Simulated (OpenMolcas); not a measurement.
## Multiconfigurational calculation for Ni³⁺

System: Ni³⁺, among 6 point charges of −1 e at 1.99 Å, tetragonal octahedron (D4h), axial distortion 1.07, whose field is part of the energies.
Method: state-averaged CASSCF, active space 7 electrons in the shell 3d, basis ANO-RCC-VTZP, DKH2 scalar Hamiltonian, spin-orbit coupling by RASSI with atomic mean-field integrals (OpenMolcas).

**Input**
```
&GATEWAY
Coord
1

Ni 0.0 0.0 0.0
Basis=ANO-RCC-VTZP
Group=XYZ
NoMove
AngMom=0.0 0.0 0.0
AMFI
XField
3 Angstrom 0
1.990000 0.000000 0.000000 -1.000000
0.000000 1.990000 0.000000 -1.000000
0.000000 0.000000 2.129300 -1.000000
&SEWARD
&RASSCF
FileOrb=start.orb
Symmetry=1
Spin=4
nActEl=7 0 0
Inactive=3 6
Ras2=5 0
CIRoot=10 10 1
SDav=10
CIMx=300
Iter=120 100
PrWF=0.3
OrbListing=Nothing
MaxOrb=0
>>> COPY $Project.JobIph JOB001
&RASSCF
FileOrb=start.orb
Symmetry=1
Spin=2
nActEl=7 0 0
Inactive=3 6
Ras2=5 0
CIRoot=40 40 1
SDav=40
CIMx=300
Iter=120 100
PrWF=0.3
OrbListing=Nothing
MaxOrb=0
>>> COPY $Project.JobIph JOB002
&RASSI
NrOfJobIphs=2 10 40
1 2 3 4 5 6 7 8 9 10
1 2 3 4 5 6 7 8 9 10 11 12 13 14 15 16 17 18 19 20 21 22 23 24 25 26 27
28 29 30 31 32 33 34 35 36 37 38 39 40
IphNames
JOB001
JOB002
EJob
SpinOrbit
DIPRint=1.0
SOCoupling=1000.0
Subsets=2
Property=9
'ANGMOM' 1 'ANGMOM' 2 'ANGMOM' 3 'MLTPL  1' 1 'MLTPL  1' 2 'MLTPL  1' 3
'AMFI' 1 'AMFI' 2 'AMFI' 3
SOProperty=3
'ANGMOM' 1 'ANGMOM' 2 'ANGMOM' 3
```

The file start.orb holds starting orbitals from an earlier step. A driver script formed the levels outside the program, from RASSI's spin-orbit matrix and the active-space energies, averaged over the components of each term or state.

Launched with:
```bash
OMP_NUM_THREADS=1 MOLCAS_MEM=1689 MOLCAS_PROJECT=a pymolcas a.inp > a.log  # once for each step of the input, in one work folder
```

**The program's output (extracts)**
```
--- SEWARD ---
Basis set label: NI.ANO-RCC...6S5P3D2F1G.

      Electronic valence basis set:
      ------------------
      Associated Effective Charge  28.000000 au
      Associated Actual Charge     28.000000 au
      Nuclear Model: Point charge

      Shell  nPrim  nBasis  Cartesian Spherical Contaminant
         s      21       6        X
         p      15       5        X
         d      10       3                 X
         f       6       2                 X
         g       4       1                 X
                  Relativistic Douglas-Kroll-Hess integrals:
                    - DKH order of Hamiltonian: 2
                    - DKH order of Properties : 0
                  Atomic mean-field integrals
--- RASSCF ---
Wave function specifications:
      -----------------------------

      Number of closed shell electrons          18
      Number of electrons in active shells       7
      Max number of holes in RAS1 space          0
      Max nr of electrons in RAS3 space          0
      Number of inactive orbitals                9
      Number of active orbitals                  5
      Number of secondary orbitals              45
      Spin quantum number                      1.5
      State symmetry                             1
Orbital specifications:
      -----------------------

      Symmetry species                           1   2
                                                ag  au
      Frozen orbitals                            0   0
      Inactive orbitals                          3   6
      Active orbitals                            5   0
      RAS1 orbitals                              0   0
      RAS2 orbitals                              5   0
      RAS3 orbitals                              0   0
      Secondary orbitals                        22  23
      Deleted orbitals                           0   0
      Number of basis functions                 30  29
      Number of CSFs                            10
      Number of root(s) required                10
      Iter CI   SX   CI       RASSCF       Energy    max ROT     max BLB   max BLB  Level Ln srch  Step   QN
          iter iter root      energy       change     param      element    value   shift minimum  type update
 Nr of preliminary CI iterations:   1
      Total energies have been shifted. Add                -1000.00 au
        1   1    9    0  -521.20831803    0.00E+00  -1.70E-01*   8  16 1  6.48E-01*  0.00   0.00    SX    NO
        2   1   10    0  -521.57201055   -3.64E-01*  5.14E-02    6  12 2  4.09E-01*  0.00   0.00    SX    NO
        3   1   10    0  -521.62634870   -5.43E-02*  5.16E-02    5  11 2 -2.22E-01*  0.00   0.00    SX    NO
        4   1   10    0  -521.64660293   -2.03E-02*  3.63E-02    6  12 2  1.65E-01*  0.00   0.00    SX    NO
        5   1   10    0  -521.65533064   -8.73E-03* -1.44E-02    5  11 2 -1.18E-01*  0.00   0.58    LS   YES
        6   1    9    0  -521.66575883   -1.04E-02*  1.81E-03    7  15 1  6.90E-03*  0.00   1.07    QN   YES
        7   1    7    0  -521.66581740   -5.86E-05* -3.88E-05    6  12 2  4.05E-04*  0.00   0.98    QN   YES
        8   1    5    0  -521.66581749   -9.43E-08* -4.77E-06    6  12 2  5.49E-05   0.00   1.09    QN   YES
        9   1    4    0  -521.66581749   -1.55E-09  -5.89E-07    3  11 1 -1.86E-06   0.00   1.05    QN   YES
      Convergence after  9 iterations
       10   1    4    0  -521.66581749   -5.68E-12  -5.89E-07    6  11 1 -1.60E-07   0.00   1.05    QN   YES
      Natural orbitals and occupation numbers for root  1
      sym 1:   1.168177   1.831823   1.000000   1.831823   1.168177
      Natural orbitals and occupation numbers for root  2
      sym 1:   1.965266   1.034734   1.000000   1.965266   1.034734
      Natural orbitals and occupation numbers for root  3
      sym 1:   1.965266   1.965266   1.034734   1.034734   1.000000
::    RASSCF root number  1 Total energy:  -1521.69896792
::    RASSCF root number  2 Total energy:  -1521.69812185
::    RASSCF root number  3 Total energy:  -1521.69812185
::    RASSCF root number  4 Total energy:  -1521.69469509
::    RASSCF root number  5 Total energy:  -1521.69381574
::    RASSCF root number  6 Total energy:  -1521.69381574
::    RASSCF root number  7 Total energy:  -1521.68912739
::    RASSCF root number  8 Total energy:  -1521.59863907
::    RASSCF root number  9 Total energy:  -1521.59863907
::    RASSCF root number 10 Total energy:  -1521.59423122
--- RASSCF ---
Wave function specifications:
      -----------------------------

      Number of closed shell electrons          18
      Number of electrons in active shells       7
      Max number of holes in RAS1 space          0
      Max nr of electrons in RAS3 space          0
      Number of inactive orbitals                9
      Number of active orbitals                  5
      Number of secondary orbitals              45
      Spin quantum number                      0.5
      State symmetry                             1
Orbital specifications:
      -----------------------

      Symmetry species                           1   2
                                                ag  au
      Frozen orbitals                            0   0
      Inactive orbitals                          3   6
      Active orbitals                            5   0
      RAS1 orbitals                              0   0
      RAS2 orbitals                              5   0
      RAS3 orbitals                              0   0
      Secondary orbitals                        22  23
      Deleted orbitals                           0   0
      Number of basis functions                 30  29
      Number of CSFs                            40
      Number of root(s) required                40
      Iter CI   SX   CI       RASSCF       Energy    max ROT     max BLB   max BLB  Level Ln srch  Step   QN
          iter iter root      energy       change     param      element    value   shift minimum  type update
 Nr of preliminary CI iterations:   1
      Total energies have been shifted. Add                -1000.00 au
        1   1    7    0  -521.52348140    0.00E+00   6.05E-03    4  12 1 -1.57E-02*  0.00   0.00    SX    NO
        2   1    9    0  -521.52374151   -2.60E-04* -2.39E-03    4  12 2 -1.30E-02*  0.00   0.00    SX    NO
        3   1    9    0  -521.52378386   -4.24E-05*  1.92E-03    4  12 2  7.91E-03*  0.00   0.00    SX    NO
        4   1    8    0  -521.52380608   -2.22E-05* -1.42E-03    4  12 2 -6.23E-03*  0.00   0.00    SX    NO
        5   1    8    0  -521.52381863   -1.25E-05*  6.06E-04    4  12 2  4.63E-03*  0.00   0.57    LS   YES
        6   1    5    0  -521.52383481   -1.62E-05* -3.48E-06    4  17 1  1.87E-05   0.00   1.00    QN   YES
        7   1    4    0  -521.52383481   -7.10E-10   5.18E-07    3  11 1  4.88E-06   0.00   1.15    QN   YES
      Convergence after  7 iterations
        8   1    4    0  -521.52383481   -1.77E-11   5.18E-07    5  11 2 -1.93E-07   0.00   1.15    QN   YES
      Natural orbitals and occupation numbers for root  1
      sym 1:   1.553655   1.564298   0.936465   1.564298   1.381283
      Natural orbitals and occupation numbers for root  2
      sym 1:   1.266978   1.525279   1.207820   1.525279   1.474644
      Natural orbitals and occupation numbers for root  3
      sym 1:   1.504300   1.471508   1.209610   1.500492   1.314090
::    RASSCF root number  1 Total energy:  -1521.59784139
::    RASSCF root number  2 Total energy:  -1521.59707973
::    RASSCF root number  3 Total energy:  -1521.59706174
::    RASSCF root number  4 Total energy:  -1521.59706174
::    RASSCF root number  5 Total energy:  -1521.59663792
::    RASSCF root number  6 Total energy:  -1521.59653415
::    RASSCF root number  7 Total energy:  -1521.59573306
::    RASSCF root number  8 Total energy:  -1521.59573306
::    RASSCF root number  9 Total energy:  -1521.59521804
::    RASSCF root number 10 Total energy:  -1521.56675625
::    RASSCF root number 11 Total energy:  -1521.56675625
::    RASSCF root number 12 Total energy:  -1521.56608740
::    RASSCF root number 13 Total energy:  -1521.56490451
::    RASSCF root number 14 Total energy:  -1521.56469909
::    RASSCF root number 15 Total energy:  -1521.56441179
::    RASSCF root number 16 Total energy:  -1521.56441179
::    RASSCF root number 17 Total energy:  -1521.56316795
::    RASSCF root number 18 Total energy:  -1521.56316406
::    RASSCF root number 19 Total energy:  -1521.56316406
::    RASSCF root number 20 Total energy:  -1521.56196477
::    RASSCF root number 21 Total energy:  -1521.56019698
::    RASSCF root number 22 Total energy:  -1521.56019698
::    RASSCF root number 23 Total energy:  -1521.55944520
::    RASSCF root number 24 Total energy:  -1521.55300785
::    RASSCF root number 25 Total energy:  -1521.55149949
::    RASSCF root number 26 Total energy:  -1521.55143627
::    RASSCF root number 27 Total energy:  -1521.55143627
::    RASSCF root number 28 Total energy:  -1521.55034020
::    RASSCF root number 29 Total energy:  -1521.46716612
::    RASSCF root number 30 Total energy:  -1521.46716612
--- RASSI ---
SPIN-FREE ENERGIES:
  (Shifted by EMIN (a.u.) =      -1521.6989679229)

 SF State       Relative EMIN(au)   Rel lowest level(eV)    D:o, cm**(-1)      L_eff

     1             0.0000000000        0.0000000000              0.0000         3.0
     2             0.0008460741        0.0230228489            185.6918         3.0
     3             0.0008460741        0.0230228489            185.6918         3.0
     4             0.0042728371        0.1162698208            937.7793         3.0
     5             0.0051521790        0.1401979335           1130.7726         3.0
     6             0.0051521790        0.1401979335           1130.7726         3.0
     7             0.0098405304        0.2677744732           2159.7468         3.0
     8             0.1003288526        2.7300871609          22019.6379         1.0
     9             0.1003288526        2.7300871609          22019.6379         1.0
    11             0.1011265328        2.7517931446          22194.7085         4.0
    12             0.1018881894        2.7725188761          22361.8728         4.0
    13             0.1019061844        2.7730085435          22365.8222         4.0
    14             0.1019061844        2.7730085435          22365.8222         4.0
    15             0.1023299990        2.7845411284          22458.8388         4.0
    16             0.1024337683        2.7873648338          22481.6135         4.0
    17             0.1032348646        2.8091637752          22657.4339         4.0
    18             0.1032348646        2.8091637752          22657.4339         4.0
    19             0.1037498857        2.8231782135          22770.4679         4.0
    10             0.1047367038        2.8500309023          22987.0495         1.0
    20             0.1322116763        3.5976629909          29017.1089         4.2
    21             0.1322116763        3.5976629909          29017.1089         4.2
    22             0.1328805191        3.6158631296          29163.9029         3.9
    23             0.1340634108        3.6480512528          29423.5177         5.0
    24             0.1342688296        3.6536409831          29468.6019         3.7
    25             0.1345561359        3.6614589846          29531.6583         4.9
    26             0.1345561359        3.6614589846          29531.6583         4.9
    27             0.1357999759        3.6953055974          29804.6497         5.0
    28             0.1358038580        3.6954112339          29805.5017         3.6
    29             0.1358038580        3.6954112339          29805.5017         3.6
    30             0.1370031574        3.7280458316          30068.7175         4.9
    31             0.1387709386        3.7761496091          30456.7006         4.3
    32             0.1387709386        3.7761496091          30456.7006         4.3
    33             0.1395227204        3.7966066340          30621.6976         4.5
    34             0.1459600728        3.9717759165          32034.5332         2.1
    35             0.1474684285        4.0128203675          32365.5790         2.1
    36             0.1475316494        4.0145406953          32379.4544         2.1
    37             0.1475316494        4.0145406953          32379.4544         2.1
    38             0.1486277197        4.0443662885          32620.0140         2.1
    39             0.2318018041        6.3076484246          50874.6155         3.0
    40             0.2318018041        6.3076484246          50874.6155         3.0
Eigenvalues of complex Hamiltonian:
   -----------------------------------
  (Shifted by EMIN (a.u.) =      -1521.6989679229)

 SO State       Relative EMIN(au)   Rel lowest level(eV)    D:o, cm**(-1)     J-value

     1            -0.0044961652        0.0000000000              0.0000         4.2
     2            -0.0044961652        0.0000000000              0.0000         4.2
     3            -0.0036404915        0.0232840688            187.7987         4.1
     4            -0.0036404915        0.0232840688            187.7987         4.1
     5            -0.0024697093        0.0551426756            444.7557         2.2
     6            -0.0024697093        0.0551426756            444.7557         2.2
     7            -0.0014828526        0.0819964129            661.3457         3.6
     8            -0.0014828526        0.0819964129            661.3457         3.6
     9            -0.0006644795        0.1042654806            840.9578         3.0
    10            -0.0006644795        0.1042654806            840.9578         3.0
    11             0.0020116350        0.1770862658           1428.2971         2.7
    12             0.0020116350        0.1770862658           1428.2971         2.7
    13             0.0038676190        0.2275901642           1835.6385         2.9
    14             0.0038676190        0.2275901642           1835.6385         2.9
    15             0.0044062986        0.2422483804           1953.8650         2.3
    16             0.0044062986        0.2422483804           1953.8650         2.3
    17             0.0046414437        0.2486470063           2005.4734         3.1
    18             0.0046414437        0.2486470063           2005.4734         3.1
    19             0.0066823866        0.3041838920           2453.4085         1.9
    20             0.0066823866        0.3041838920           2453.4085         1.9
    21             0.0070676415        0.3146672118           2537.9622         2.2
    22             0.0070676415        0.3146672118           2537.9622         2.2
    23             0.0082395365        0.3465560994           2795.1634         1.7
    24             0.0082395365        0.3465560994           2795.1634         1.7
    25             0.0124096486        0.4600306305           3710.3973         2.0
    26             0.0124096486        0.4600306305           3710.3973         2.0
    27             0.0127019817        0.4679854180           3774.5570         1.4
    28             0.0127019817        0.4679854180           3774.5570         1.4
    29             0.0984247191        2.8006199367          22588.5232         1.3
    30             0.0984247191        2.8006199367          22588.5232         1.3
    31             0.0986924426        2.8079050648          22647.2817         3.1
    32             0.0986924426        2.8079050648          22647.2817         3.1
    33             0.0989670621        2.8153778423          22707.5537         1.9
    34             0.0989670621        2.8153778423          22707.5537         1.9
    35             0.0993301517        2.8252580121          22787.2426         3.8
    36             0.0993301517        2.8252580121          22787.2426         3.8
    37             0.0995137613        2.8302542830          22827.5403         2.2
    38             0.0995137613        2.8302542830          22827.5403         2.2
    39             0.0996905992        2.8350662882          22866.3517         2.0
    40             0.0996905992        2.8350662882          22866.3517         2.0
    41             0.1006579937        2.8613904345          23078.6703         1.6
Weights of the five most important spin-orbit-free states for each spin-orbit state.

 SO State  Total energy (au)           Spin-free states, spin, and weights
 -------------------------------------------------------------------------------------------------------
    1        -0.004496       1 1.5  0.4961    2 1.5  0.2263    3 1.5  0.2263    4 1.5  0.0259    5 1.5  0.0114
    2        -0.004496       1 1.5  0.4961    2 1.5  0.2263    3 1.5  0.2263    4 1.5  0.0259    6 1.5  0.0114
    3        -0.003640       1 1.5  0.3843    3 1.5  0.2181    2 1.5  0.2181    4 1.5  0.1120    6 1.5  0.0317
    4        -0.003640       1 1.5  0.3843    3 1.5  0.2181    2 1.5  0.2181    4 1.5  0.1120    5 1.5  0.0317
    5        -0.002470       3 1.5  0.3223    2 1.5  0.3223    5 1.5  0.1465    6 1.5  0.1465    1 1.5  0.0323
    6        -0.002470       3 1.5  0.3223    2 1.5  0.3223    5 1.5  0.1465    6 1.5  0.1465    1 1.5  0.0323
    7        -0.001483       2 1.5  0.2492    3 1.5  0.2492    4 1.5  0.1511    1 1.5  0.1321    6 1.5  0.0834
    8        -0.001483       2 1.5  0.2492    3 1.5  0.2492    4 1.5  0.1511    1 1.5  0.1321    5 1.5  0.0834
    9        -0.000664       4 1.5  0.2172    1 1.5  0.1590    5 1.5  0.1445    6 1.5  0.1445    3 1.5  0.1351
   10        -0.000664       4 1.5  0.2172    1 1.5  0.1590    6 1.5  0.1445    5 1.5  0.1445    3 1.5  0.1351
   11         0.002012       1 1.5  0.3527    2 1.5  0.2303    3 1.5  0.2303    4 1.5  0.1078    5 1.5  0.0364
   12         0.002012       1 1.5  0.3527    2 1.5  0.2303    3 1.5  0.2303    4 1.5  0.1078    5 1.5  0.0364
```

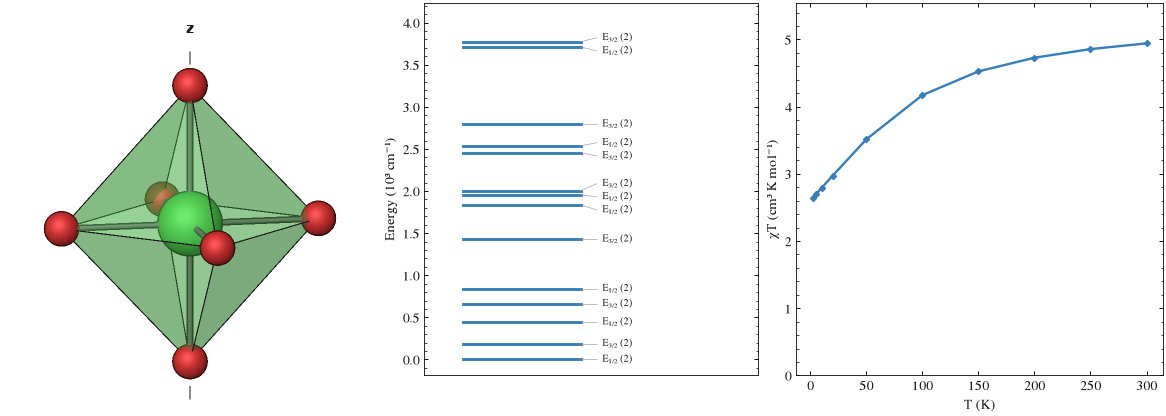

Fig. 1: Ni³⁺ (3d⁷) among 6 point charges of −1 e at 1.99 Å, arranged as: tetragonal octahedron (D4h), axial distortion 1.07, with its levels and susceptibility. Labels give the representation in O, Td, D4 or D3 as the site allows (double group for half-integer spin) where it could be assigned and, in brackets, the degeneracy; spin-free states, where drawn, share the zero of the spin-orbit levels. Powder susceptibility by Van Vleck's formula. The ground level is E₁/₂, a Kramers doublet, 100 % from states of spin multiplicity 4. Its principal g values are 2.00, 6.30 and 6.30, easy-plane. The next level lies at 188 cm⁻¹ (E₃/₂). χT is 2.64 cm³ K mol⁻¹ at 2 K and 4.94 at 300 K, an effective moment of 6.29 μB.

**Results in brief**

- outcome: converged
- energy of the lowest spin-free term: −1521.69897 hartree
- energy of the lowest spin-orbit level: −1521.70346 hartree
- largest spread among components of a term: 0.0 cm⁻¹
- hardware: 1 thread of Arm Neoverse V1, 24 GiB of memory available, shared host
- wall time: 10 s

**Notes**

Without dynamic correlation the splittings between terms come out too large, often by 20 to 50 %. Limits: point charges lack covalency, field too small at true ligand charges; small active space favours high spin, ground spin may be wrong.
